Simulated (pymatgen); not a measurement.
# Sc₃InN: X-ray and neutron lines compared

Sc₃InN in the cubic space group Pm3̄m, a = 4.448 Å. The two patterns below are simulations from the same structure, for Co Kα₁ radiation (1.7890 Å) and neutrons of 1.1545 Å (without magnetic scattering). The axis d doesn’t depend on the wavelength, so lines of the same planes stand at the same place.

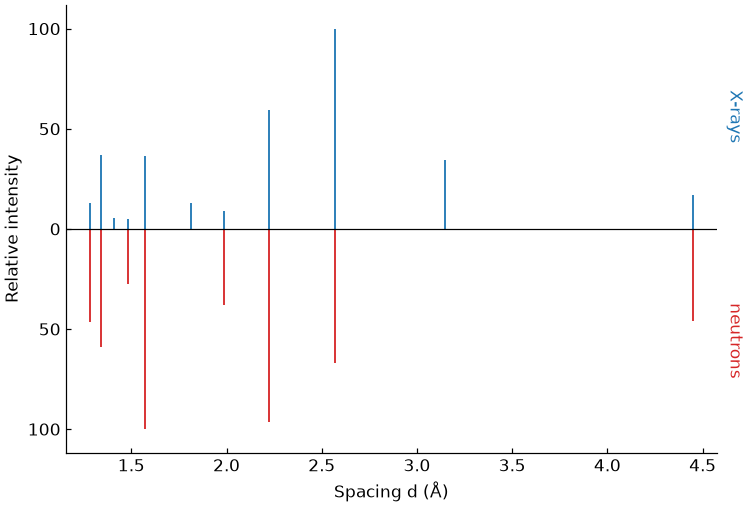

In the range that both cover, (111) (d = 2.568 Å) is the strongest line with X-rays and (220) (d = 1.573 Å) with neutrons. (220) goes from 36 % with X-rays to 100 % with neutrons. (111) goes from 100 % with X-rays to 67 % with neutrons. X-rays scatter from electrons, so In with 49 of them outweighs N with 7, and the atoms' scattering falls off towards small d. Neutrons scatter from nuclei, without such a fall-off, and with scattering lengths that have nothing to do with the number of electrons: 4.1 fm for In, 12.3 fm for Sc and 9.4 fm for N. Both patterns are scaled to their strongest line in the range shown; lines under about 0.5 % are missing.

What the underlying runs cost (pymatgen, Sc3InN), all on 1 thread of Arm Neoverse N1, shared host:

| run | wall time |
| --- | --- |
| X-ray powder pattern | 1.9 s |
| neutron powder pattern | 1.9 s |
